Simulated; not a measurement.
Single-point calculation of C$_{2}$H$_{3}$AuBrN (charge +1)

The run: single-point calculation of C$_{2}$H$_{3}$AuBrN (Au(NCMe)Br), charge +1, multiplicity 2. Method and program: UKS PBE0-D4/def2-SVP.

The geometry comes from this level: PBE-D4/def2-SVP.

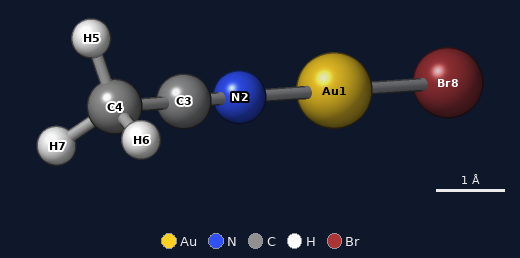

Fig. 1: The input geometry (ball-and-stick view, seen at a tilt; atoms are numbered from 1 in the order of the input). Sticks mark near contacts. Bond lengths as drawn: Au–Br 2.38 Å, Au–N 1.98 Å, C–C 1.45 Å, C–H 1.11 Å and C–N 1.17 Å.

Input:
```yaml
crystal:
  periodic: [false, false, false]
  atoms:
    - {symbol: Au, position_ang: [-0.008995, 0.016451, -2.790214]}
    - {symbol: N, position_ang: [-0.004341, 0.010715, -0.806220]}
    - {symbol: C, position_ang: [0.000162, 0.000857, 0.362580]}
    - {symbol: C, position_ang: [0.005566, -0.009729, 1.812315]}
    - {symbol: H, position_ang: [0.270345, 0.993767, 2.202584]}
    - {symbol: H, position_ang: [0.746834, -0.743723, 2.188101]}
    - {symbol: H, position_ang: [-0.996128, -0.287754, 2.197980]}
    - {symbol: Br, position_ang: [-0.013442, 0.019416, -5.167136]}
basis:
  gaussian: {orbitals: def2-SVP}
total_charge: 1
magnetization: {spin_polarized: true, initial_magnetization: 1}
hamiltonian: {xc: pbe0, dispersion: d4}
output: {orbitals: {seedname: orbitals}}
```

Launched with:
```bash
dft run in.yaml --threads 4 --pin off --events-out ev --progress --plain --max-ram 3916MiB
```

Log:
```
Functional definition: PBE0
  name "PBE0"
  cite "Adamo & Barone, J. Chem. Phys. 110, 6158 (1999) doi:10.1063/1.478522"
  cite "Perdew, Burke & Ernzerhof, Phys. Rev. Lett. 77, 3865 (1996) doi:10.1103/PhysRevLett.77.3865"
  parent pbe
  parameter a = 0.25
  parameter kappa = 0.804
  parameter beta = 0.06672455060314922
  exchange = (1 - a)*pbe_x(kappa = kappa, mu = beta*pi^2/3) + a*exact_x
  correlation = pbe_c(beta = beta)
1221 factors; integrals over basis functions are off by at most 1.1e-3 eV
mean field evaluation 1: about -77312.3237 eV, gradient 4.4e1 eV
mean field evaluation 2: about -77286.7523 eV, gradient 8.5e1 eV
mean field evaluation 4: about -77321.5363 eV, gradient 3.3e0 eV
mean field evaluation 8: about -77321.7748 eV, gradient 6.8e-1 eV
mean field evaluation 16: about -77321.7774 eV, gradient 1.6e-3 eV
mean field evaluation 32: about -77321.7774 eV, gradient 2.7e-5 eV
mean field evaluation 64: about -77321.7774 eV, gradient 7.3e-3 eV
mean field evaluation 96: about -77321.7774 eV, gradient 1.7e-4 eV
mean field -77321.77742480 eV, -2841.5229097783 hartree, gradient 1.8e-7 eV, S^2 0.753013; 4 other end points of the search recorded, 0 dependent functions left out
reference -77321.77745678 eV, -2841.5229109535 hartree; 38, 37 occupied and 83, 84 virtual orbitals, 1221 factors
Total energy: -77321.91489245 eV, -2841.5279616212 hartree
```

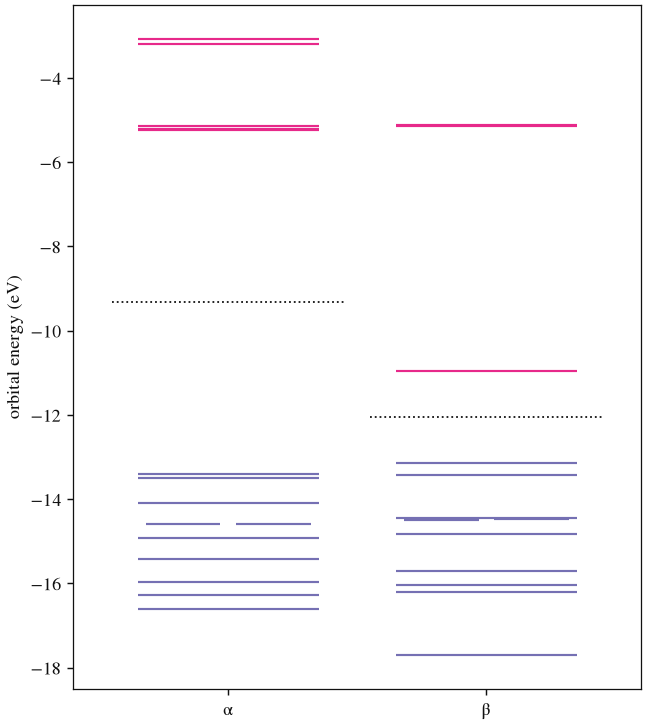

Fig. 2: Orbital energies near the frontier for α and β spins; the dotted line parts filled from empty levels, and levels within 0.02 eV of each other stand side by side. α: highest filled −13.41 eV, lowest empty −5.24 eV, 8.17 eV apart; β: highest filled −13.15 eV, lowest empty −10.95 eV, 2.20 eV apart.

Results in brief:

| quantity | value |
| --- | --- |
| outcome | converged |
| total energy | −77321.9149 eV |
| mean-field energy | −77321.7775 eV |
| dispersion energy | −0.1374 eV |
| ⟨S²⟩ | 0.753 |
| SCF solution under orbital rotations | stable |
| HOMO (either spin) | −13.15 eV |
| LUMO (either spin) | −10.95 eV |
| hardware | 4 threads of Arm Neoverse V2, 23 GiB of memory available, shared host |
| wall time | 2 min (CPU time 7.7 min) |
| peak memory | 0.63 GiB |
